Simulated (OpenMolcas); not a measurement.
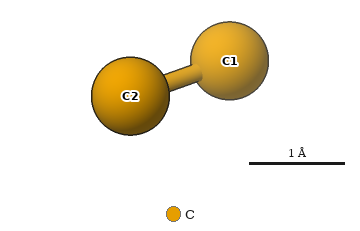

Fig. 1: The structure (ball-and-stick view, seen at a tilt; atoms are numbered from 1 in the order of the input). Bond lengths as drawn: C–C 1.25 Å.

**Run report: C2, single-point calculation**

System: C2.
Method: MC-PDFT (ftrevPBE)/ANO-RCC-VTZP, DKH2 (OpenMolcas 26.06).

The geometry comes from this level: PBE0-D4/def2-TZVP.

The input:
```
&GATEWAY
  Coord
  geom.xyz
  Basis
  ANO-RCC-VTZP
  Group
  NoSym

&SEWARD
  GridInput
  Grid=UltraFine
  End of Grid

&RASSCF
  FileOrb
  $CurrDir/step2.RasOrb
  Spin
  1
  Nactel
  8 0 0
  Inactive
  2
  Ras2
  8
  OrbListing
  Nothing

&MCPDFT
  KSDFT
  FT:revPBE
```

File geom.xyz:
```
2

C      0.000000     0.000000    -0.042700
C      0.000000     0.000000     1.203460
```

Hardware: 1 thread of Arm Neoverse V1, 24 GiB of memory available, shared host.

Launch command:
```bash
export MOLCAS_MEM=1860
pymolcas step15.inp > step15.log
```

What the program printed:
```
--- Start Module: gateway ---

                                              &GATEWAY

                       available to each process: 1.9 GB of memory, 1 thread

++    Symmetry information:
      ---------------------

                    Character Table for C1

                             E
                    a        1  x, y, xy, Rz, z, xz, Ry, yz, Rx, I
--

++    Basis set information:
      ----------------------

      Basis set label: C.ANO-RCC...4S3P2D1F.

      Electronic valence basis set:
      ------------------
      Associated Effective Charge   6.000000 au
      Associated Actual Charge      6.000000 au
      Nuclear Model: Point charge

      Shell  nPrim  nBasis  Cartesian Spherical Contaminant
         s      14       4        X
         p       9       3        X
         d       4       2                 X
         f       3       1                 X
--

++    Molecular structure info:
      -------------------------

                    ************************************************
                    **** Cartesian Coordinates / bohr, angstrom ****
                    ************************************************

     Center  Label                x              y              z                     x              y              z
        1      C1               0.000000       0.000000      -0.080691              0.000000       0.000000      -0.042700
        2      C2               0.000000       0.000000       2.274210              0.000000       0.000000       1.203460
--

            Nuclear Potential Energy             15.28726615 au

--- Stop Module: gateway /rc=_RC_ALL_IS_WELL_ ---

--- Start Module: seward ---

                                              &SEWARD

                       available to each process: 1.9 GB of memory, 1 thread

               SEWARD will generate:
                  Multipole Moment integrals up to order  2
                  Kinetic Energy integrals
                  Nuclear Attraction integrals (point charge)
                  One-Electron Hamiltonian integrals
                  Velocity integrals
                  Relativistic Douglas-Kroll-Hess integrals:
                    - Parametrization         : EXP
                    - DKH order of Hamiltonian: 2
                    - DKH order of Properties : 0
                         - multipole moment operators
                         - electric potential operators
                         - contact operators
                  Orbital angular momentum around (  0.0000   0.0000   1.0968 )
                  Velocity quadrupole around (  0.0000   0.0000   1.0968 )
                  Atomic mean-field integrals
                  Two-Electron Repulsion integrals

                   Integrals are discarded if absolute value <: 1.00E-14
                   Integral cutoff threshold is set to       <: 1.00E-16

            Nuclear Potential Energy             15.28726615 au

      Basis set specifications :
      Symmetry species         a
      Basis functions           60

--- Stop Module: seward /rc=_RC_ALL_IS_WELL_ ---
--- Module seward spent 1 second ---

--- Start Module: rasscf ---

                                              &RASSCF

                       available to each process: 1.9 GB of memory, 1 thread

      Header of the ONEINT file:
      --------------------------

      OrdInt status: non-squared

      Cartesian coordinates in angstrom:
      -----------------------------------------------------
      No.  Label        X            Y            Z
      -----------------------------------------------------
       1   C1         0.00000000   0.00000000  -0.04270000
       2   C2         0.00000000   0.00000000   1.20346000
      -----------------------------------------------------
      Nuclear repulsion energy =   15.28726615

++    Wave function specifications:
      -----------------------------

      Number of closed shell electrons           4
      Number of electrons in active shells       8
      Max number of holes in RAS1 space          0
      Max nr of electrons in RAS3 space          0
      Number of inactive orbitals                2
      Number of active orbitals                  8
      Number of secondary orbitals              50
      Spin quantum number                      0.0
      State symmetry                             1
--

++    Orbital specifications:
      -----------------------

      Symmetry species                           1
                                                 a
      Frozen orbitals                            0
      Inactive orbitals                          2
      Active orbitals                            8
      RAS1 orbitals                              0
      RAS2 orbitals                              8
      RAS3 orbitals                              0
      Secondary orbitals                        50
      Deleted orbitals                           0
      Number of basis functions                 60
--

++    CI expansion specifications:
      ----------------------------

      Number of CSFs                          1764
      Number of spin combinations             2485
      Number of determinants                  4900
      Number of root(s) required                 1
      Root chosen for geometry opt.              1
      CI root used                               1

      highest root included in the CI            1
      max. size of the explicit Hamiltonian    200
--

++    Optimization specifications:
      ----------------------------

      RASSCF algorithm: Conventional
      Maximum number of macro iterations       200
      Maximum number of SX iterations          100
      Threshold for RASSCF energy            1.000E-08
      Threshold for max MO rotation          1.000E-01
      Threshold for max BLB element          1.000E-04
      Level shift parameter                  5.000E-01
      Make Quasi-Newton update
--

      The MO-coefficients are taken from the file:
      step2.RasOrb
      Title: RASSCF average (pseudo-natural) orbitals

      Total molecular charge    0.00

      ************************************************************************************************************************
      *                                            Wave function control section                                             *
      ************************************************************************************************************************

                                         RASSCF iterations: Energy and convergence statistics
                                         ----------------------------------------------------

          iter iter root      energy       change     param      element    value   shift minimum  type update hh:mm:ss
 Nr of preliminary CI iterations:   5
        1   1    4    1   -75.67210584    0.00E+00  -5.50E-04    5  35 1 -1.84E-04*  0.00   0.00    SX    NO    0:00:00
        2   1    4    1   -75.67210614   -2.93E-07* -1.08E-04    3  28 1  5.21E-05   0.00   0.00    SX    NO    0:00:00
        3   1    3    1   -75.67210615   -1.40E-08* -2.83E-05    3  28 1  1.18E-05   0.00   0.00    SX    NO    0:00:00
        4   7    4    1   -75.67211717   -1.10E-05* -4.77E-04    6  36 1  1.58E-04*  0.00   0.00    SX    NO    0:00:00
        5   3    3    1   -75.67211740   -2.29E-07*  2.02E-04    2  33 1 -7.70E-05   0.00   1.27    QN   YES    0:00:00
        6   4    3    1   -75.67211743   -2.55E-08* -2.56E-05    3  15 1 -1.76E-05   0.00   1.08    QN   YES    0:00:00
        7   1    3    1   -75.67211743   -7.98E-10  -6.64E-06    3  15 1 -4.87E-06   0.00   1.11    QN   YES    0:00:00
      Convergence after  7 iterations
        8   1    3    1   -75.67211743   -4.34E-11  -6.64E-06    2  33 1 -6.82E-07   0.00   1.11    QN   YES    0:00:00

      ************************************************************************************************************************
                                                      Wave function printout:
                       occupation of active orbitals, and spin coupling of open shells (u,d: Spin up or down)
      ************************************************************************************************************************

      Note: transformation to natural orbitals
      has been made, which may change the order of the CSFs.

      printout of CI-coefficients larger than  0.05 for root  1
      energy=     -75.672117
      conf/sym  11111111     Coeff  Weight
             1  22220000  -0.84261 0.70999
            23  22200020   0.11789 0.01390
            32  22ud0ud0  -0.10740 0.01153
            41  2u2du0d0   0.18279 0.03341
            60  22020200   0.11789 0.01390
            69  2ud2ud00  -0.18279 0.03341
            88  20222000   0.37225 0.13857
           617  20202020  -0.07290 0.00531
           715  20ud2ud0   0.06593 0.00435
           834  20022200  -0.07290 0.00531

      Natural orbitals and occupation numbers for root  1
      sym 1:   1.983769   1.598633   1.890480   1.890480   0.397028   0.112905   0.112905   0.013800

      ************************************************************************************************************************
      *                                                    Final results                                                     *
      ************************************************************************************************************************

++    Final optimization conditions:
      ------------------------------

      Average CI energy                             -75.67211743
      RASSCF energy for state  1                    -75.67211743
      Super-CI energy                                -0.00000000
      RASSCF energy change                            0.00000000
      Max change in MO coefficients               6.430E-06
      Max non-diagonal density matrix element    -6.636E-06
      Maximum BLB matrix element                 -6.822E-07
      (orbital pair   2,  33 in symmetry   1)
      Norm of electronic gradient            1.655E-06
--

      Final state energy(ies):
      ------------------------

::    RASSCF root number  1 Total energy:    -75.67211743
      Von Neumann Entropy (Root   1) =  1.40437

      Mulliken population analysis for root number:  1
      -----------------------------------------------

++    Molecular charges:
      ------------------

      Mulliken charges per centre
      ---------------------------

                C1      C2
      Total    6.0000  6.0000

      N-E      0.0000 -0.0000

      Total electronic charge=   12.000000

      Total            charge=   -0.000000
--

      Expectation values of various properties for root number:  1
      -----------------------------------------------------------

++    Molecular properties:
      ---------------------

      Charge (e):
                      =   -0.0000
      Dipole Moment (debye):
      Origin of the operator (angstrom)=    0.0000    0.0000    0.5804
                   X=  5.3189E-14               Y= -5.0551E-14               Z= -2.8970E-09           Total=  2.8970E-09
      Quadrupole Moment (debye*angstrom):
      Origin of the operator (angstrom)=    0.0000    0.0000    0.5804
                  XX= -1.1874E+01              XY= -1.5791E-14              XZ= -2.0122E-14              YY= -1.1874E+01
                  YZ= -2.4185E-17              ZZ= -8.9698E+00
      In traceless form (debye*angstrom)
                  XX= -1.4523E+00              XY= -2.3686E-14              XZ= -3.0183E-14              YY= -1.4523E+00
                  YZ= -3.6278E-17              ZZ=  2.9046E+00
--

      LoProp population analysis for root number:  1
      -----------------------------------------------

++    LoProp analysis:
      ----------------

++    Static properties:
      ------------------

      LoProp Charges per center

                   C1       C2
      Nuclear      6.0000   6.0000
      Electronic  -6.0000  -6.0000

      Total        0.0000  -0.0000
--

      Natural Bond Order analysis for root number:  1

++    Natural Bond Order analysis
      ---------------------------
      Based on LoProp computed density
      -------------------------------------------------------------------------------------
      Atom A       Atom B       Bond Order
      -------------------------------------------------------------------------------------
      NBO located      0.999 non-bonded electrons on atom C1
      NBO located      0.999 non-bonded electrons on atom C2
      The remaining    4.783 electrons are to be considered as diffuse
--

--

      Average orbitals are written to the RASORB file
      Natural orbitals for root   1 are written to the RASORB.1 file
      Spin density orbitals for root   1 are written to the SPDORB.1 file

--- Stop Module: rasscf /rc=_RC_ALL_IS_WELL_ ---
--- Module rasscf spent 1 second ---

--- Start Module: mcpdft ---

                                              &MCPDFT

                       available to each process: 1.9 GB of memory, 1 thread

 ###############################################################################
 ###    WARNING: Deprecation warning: KSDF should be replaced                ###
 ###    with FUNC keyword                                                    ###
 ###############################################################################

++    Wave function specifications:
      -----------------------------

      Number of closed shell electrons           4
      Number of electrons in active shells       8
      Max number of holes in RAS1 space          0
      Max nr of electrons in RAS3 space          0
      Number of inactive orbitals                2
      Number of active orbitals                  8
      Number of secondary orbitals              50
      Spin quantum number                      0.0
      State symmetry                             1
      Number of CSFs                          1764
      Number of RASSCF root(s) available         1
--

++    Orbital specifications:
      -----------------------

      Symmetry species                           1
                                                 a
      Frozen orbitals                            0
      Inactive orbitals                          2
      Active orbitals                            8
      RAS1 orbitals                              0
      RAS2 orbitals                              8
      RAS3 orbitals                              0
      Secondary orbitals                        50
      Deleted orbitals                           0
      Number of basis functions                 60
--

++    MCPDFT specifications:
      ----------------------

      Cholesky decomposition                     Off
      Type of calculation                        MC-PDFT
      On-Top Functional                          FT:REVPBE
      Exchange scaling factor                    1.00
      Correlation scaling factor                 1.00
      Wave function energy weight                0.00
--

      Numerical integration parameters
      --------------------------------
      Radial quadrature type:                         MHL
      Size of radial grid:                            99
      Lebedev angular grid:                           41
      Angular grid pruned with the crowding factor:  1.00E+10
                                 and fading factor:  1.00E+01
      Screening threshold for integral computation:   1.00E-11
      Radial quadrature accuracy:                     1.00E-25
      Maximum batch size:                             128
      AO values are stored on disk

++    DFT functional specifications:
      ------------------------------
      Using Libxc version: 6.2.2
      Please cite the following reference:
      S. Lehtola, C. Steigemann, M. J.T. Oliveira, and M. A.L. Marques.,  SoftwareX 7, 1–5 (2018) doi:10.1016/j.softx.2017.11.002

      * Revised PBE from Zhang & Yang
        - Y. Zhang and W. Yang.,  Phys. Rev. Lett. 80, 890 (1998) doi:10.1103/PhysRevLett.80.890
      * Perdew, Burke & Ernzerhof
        - J. P. Perdew, K. Burke, and M. Ernzerhof.,  Phys. Rev. Lett. 77, 3865 (1996) doi:10.1103/PhysRevLett.77.3865
        - J. P. Perdew, K. Burke, and M. Ernzerhof.,  Phys. Rev. Lett. 78, 1396 (1997) doi:10.1103/PhysRevLett.78.1396
--
   File JOBOLD not found -- use JOBIPH.
      The MO-coefficients are taken from the file:
      JOBIPH
 Reference MC-SCF energies taken from JOBIPH

++    MC-PDFT RESULTS, STATE 0001
      ---------------------------

      MCSCF reference energy                                              -75.67211743

      Integrated total density:                                                 12.000
      Integrated alpha density before functional transformation:                 6.000
      Integrated  beta density before functional transformation:                 6.000
      Integrated alpha density  after functional transformation:                 8.138
      Integrated  beta density  after functional transformation:                 3.862
      Integrated alpha tau     before functional transformation:                 0.000
      Integrated  beta tau     before functional transformation:                 0.000
      Integrated alpha tau      after functional transformation:                 0.000
      Integrated  beta tau      after functional transformation:                 0.000
      NOTE:
      Densities after transformation are intermediate quantities
      and should not be interpreted as real spin densities

      Exchange energy scaling factor                                          1.000000
      Correlation energy scaling factor                                       1.000000

      Integrated alpha exchange energy                                       -6.665789
      Integrated beta  exchange energy                                       -3.749910
      Integrated  correlation   energy                                       -0.329621

      Nuclear Repulsion energy                                             15.28726615
      CASSCF contribution energy                                          -65.22402787
      On-top energy                                                       -10.74531931

      Total MCPDFT energy for state   1                                   -75.96934717
--

::    MCPDFT root number  1 Total energy:    -75.96934717

--- Stop Module: mcpdft /rc=_RC_ALL_IS_WELL_ ---
--- Module mcpdft spent 1 second ---

.##################.
.# Happy landing! #.
.##################.

    Timing: Wall=4.64 User=3.79 System=0.74
```

Key numbers:

```json
{"quantity": "outcome", "value": "converged"}
{"quantity": "total energy", "value": "−75.969347 hartree"}
{"quantity": "basis functions", "value": "60"}
{"quantity": "dipole moment", "value": "0.00 debye"}
{"quantity": "wall time", "value": "5.1 s"}
{"quantity": "peak memory", "value": "0.4 GiB"}
```
